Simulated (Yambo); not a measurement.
# Optical absorption of SnS₂ with and without excitons

SnS₂, trigonal, space group P3̄m1 (No. 164), with a = 3.646 Å and c = 5.893 Å. Yambo solved the Bethe–Salpeter equation on PBE bands, whose empty ones were raised by 0.93 eV, with 3 filled and 3 empty bands. The dashed curve leaves the interaction of electron and hole out. All lines were widened by a Gaussian of 0.33 eV.

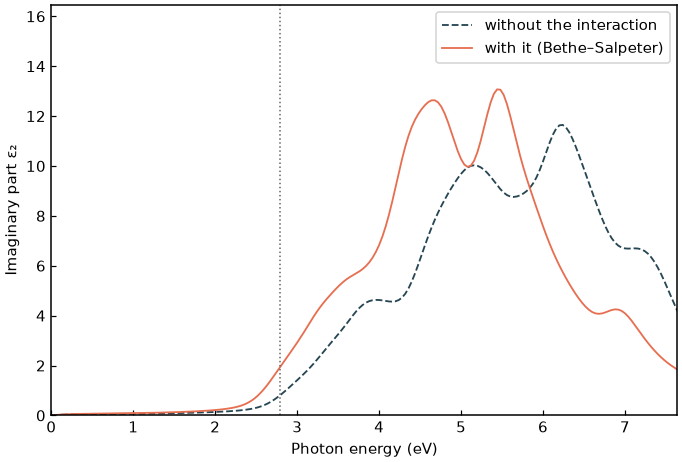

The dotted line marks the smallest vertical gap on the mesh, 2.79 eV. The interaction adds strength to the first part of the spectrum.

On a mesh of 15 × 15 × 10 k-points a binding energy isn't settled, but the trend is clear. All energies rest on the gap that was put in, which can be off by over 1 eV. Only the bands nearest the gap take part, so both curves lack strength, most of all at high energy. Spin–orbit coupling, sizeable for Sn, isn't included.

Unless a measurement is named, the values are calculated.

Measured cost: 12 min on 4 MPI ranks of Arm Neoverse V2, shared host (Yambo, BSE, from stored screening, PBE, SnS2, 3 atoms, k-mesh 15×15×10, cutoff 84 Ry, 3 empty bands). The earlier runs whose files it reads are not counted.
